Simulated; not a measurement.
**SiH₃ (doublet): inputs that go wrong at distance H1–H2 along a hydrogen transfer = 0.745 Å**

2 inputs are run for SiH₃ (doublet) as typed; the log has to tell whether the result can be used and what must change.

Computed with an electronic-structure code, Gaussian basis. Level: the settings change from run to run.

10 further runs of the same task are left out: 1 for a mislabelled method, 7 that didn't finish, 2 set aside as unsound or not needed.

## (1) What is computed

The geometry derives from fragments relaxed apart (PBE0/def2-TZVP) and kept rigid, so it is no stationary point. A hydrogen atom is moved between rigid fragments.

4 atoms, charge 0, spin multiplicity 2.

Atoms are counted from 1 here; the program's logs count them from 0.

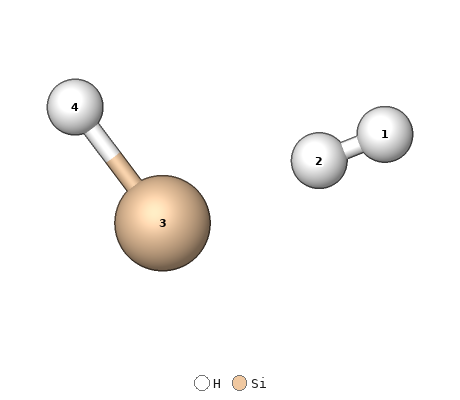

The structure; hydrogen white, silicon light orange; atoms are numbered from 1 in the order of the file.

## (2) Attempt 1

Contents of in.yaml:

```yaml
crystal:
  periodic: [false, false, false]
  atoms:
    - {symbol: H, position_ang: [-2.397428, 0.047936, 0.000000]}
    - {symbol: H, position_ang: [-1.652428, 0.047936, 0.000000]}
    - {symbol: Si, position_ang: [0.126572, 0.047936, 0.000000]}
    - {symbol: H, position_ang: [0.523007, -1.431577, 0.000000]}
basis:
  gaussian: {orbitals: "6-31G*", point_charges: [{charge: -1.00, position_ang: [5.144, -0.054, -0.836]}]}
magnetization: {spin_polarized: false, initial_magnetization: 1}
correlation: {method: sc_nevpt2, electrons: all, active_space: {window: {electrons: 1, orbitals: 4}}}
accuracy: high
output: {forces: true}
```

The run is started by

```bash
> dft run in.yaml --threads 1 --pin off --events-out ev --progress --plain --max-ram 2393MiB
```

What it wrote:

```text
Functional definition: HF
  name "HF"
  cite "Fock, Z. Phys. 61, 126 (1930) doi:10.1007/BF01340294"
  parent pbe
  exchange = exact_x
  correlation = 0
457 factors; integrals over basis functions are off by at most 4.9e-9 eV
mean field evaluation 1: about -7904.7545 eV, gradient 8.5e0 eV
mean field evaluation 2: about -7904.7669 eV, gradient 8.5e0 eV
mean field evaluation 4: about -7905.2140 eV, gradient 4.0e-1 eV
mean field evaluation 8: about -7905.2147 eV, gradient 1.9e-4 eV
mean field evaluation 16: about -7904.0115 eV, gradient 5.3e0 eV
mean field evaluation 32: about -7903.9909 eV, gradient 6.9e0 eV
mean field -7905.21469226 eV, -290.5112815934 hartree, gradient 3.0e-8 eV, S^2 0.750000; 4 other end points of the search recorded, 0 dependent functions left out
reference -7905.21469226 eV, -290.5112815934 hartree; 9, 8 occupied and 16, 17 virtual orbitals, 457 factors
state -7905.21469226 eV, -290.5112815934 hartree
state -7905.21469226 eV, -290.5112815934 hartree; corrected -7907.61396717 eV, -290.5994533201 hartree
WARN: 3 active orbitals are nearly empty or full. The corrections depend on them more than the energy does, and are more stable in an active space without them
the calculation of the forces begins
Error: an active orbital is full or empty, and SC-NEVPT2 has no forces then: leave it out of the active space
```

Wall time 0.39 s (1 thread of Arm Neoverse V1, shared host).

Diagnosis: The run stopped with an error. It says: «an active orbital is full or empty, and SC-NEVPT2 has no forces then: leave it out of the active space». Cure: drop the forces, or choose an active space whose orbitals are all partly filled.

## (3) Attempt 2

Contents of in.yaml:

```yaml
crystal:
  periodic: [false, false, false]
  atoms:
    - {symbol: H, position_ang: [-2.397428, 0.047936, 0.000000]}
    - {symbol: H, position_ang: [-1.652428, 0.047936, 0.000000]}
    - {symbol: Si, position_ang: [0.126572, 0.047936, 0.000000]}
    - {symbol: H, position_ang: [0.523007, -1.431577, 0.000000]}
basis:
  gaussian: {orbitals: aug-cc-pVDZ}
magnetization: {spin_polarized: false, initial_magnetization: 1}
correlation: {method: ccsd_t, frozen_orbitals: {H: 9}}
```

Launched as before.

What it wrote:

```text
Functional definition: HF
  name "HF"
  cite "Fock, Z. Phys. 61, 126 (1930) doi:10.1007/BF01340294"
  parent pbe
  exchange = exact_x
  correlation = 0
Error: "frozen_orbitals" has no count for Si
```

It took 0.03 s on 1 thread of Arm Neoverse V1, shared host.

**Diagnosis.** The run was refused. The frozen-orbital counts are incomplete or too large. Cure: leave frozen_orbitals out, or give each element a count that its core has.

## (4) How the runs ended

| attempt | level | ended | cause | time |
| --- | --- | --- | --- | --- |
| 1 | NEVPT2(1,4)/6-31G* | stopped by an error | an active orbital is full or empty, and SC-NEVPT2 has no forces then: leave it out of the active space | 0.39 s |
| 2 | CCSD(T) on ROHF/aug-cc-pVDZ | refused | the frozen-orbital counts are incomplete or too large | 0.03 s |

1 stopped by an error, 1 refused.
